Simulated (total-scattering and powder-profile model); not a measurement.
# Pair distribution function of FeSb₂

FeSb₂ in the orthorhombic space group Pnnm, with a = 5.823 Å, b = 6.523 Å and c = 3.194 Å. G(r) = 4πr(ρ(r) − ρ₀) was simulated for X-rays from the atoms' positions and thermal motion, cut at Q = 22 Å⁻¹ as a measurement would be.

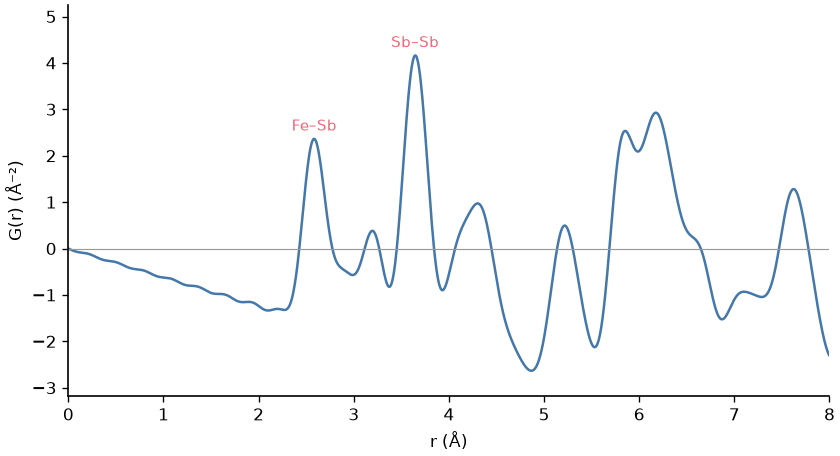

The first peak, at 2.58 Å, comes from Fe–Sb pairs: in the structure Fe has six Sb neighbours at 2.59 Å. Sb–Sb pairs at 2.88 Å lie under the same peak or beside it. Next come Fe–Fe pairs at 3.19 Å and Sb–Sb pairs at 3.19 Å. Below the first distance there are no pairs, so G(r) falls along −4πρ₀r, here with ρ₀ = 0.049 atoms/Å³; the ripples on that line and between the peaks come from the cut at Q = 22 Å⁻¹. With X-rays a pair counts by the product of its electrons: Sb–Sb weighs 3.8 times as much as Fe–Fe.

| pair | distance (Å) | neighbours per first atom |
| --- | --- | --- |
| Fe–Sb | 2.59 | 6 |
| Sb–Sb | 2.88 | 1 |
| Fe–Fe | 3.19 | 2 |
| Sb–Sb | 3.19 | 2 |
| Sb–Sb | 3.60 to 3.70 | 8 |
| Sb–Sb | 4.09 | 1 |
| Fe–Sb | 4.10 | 4 |
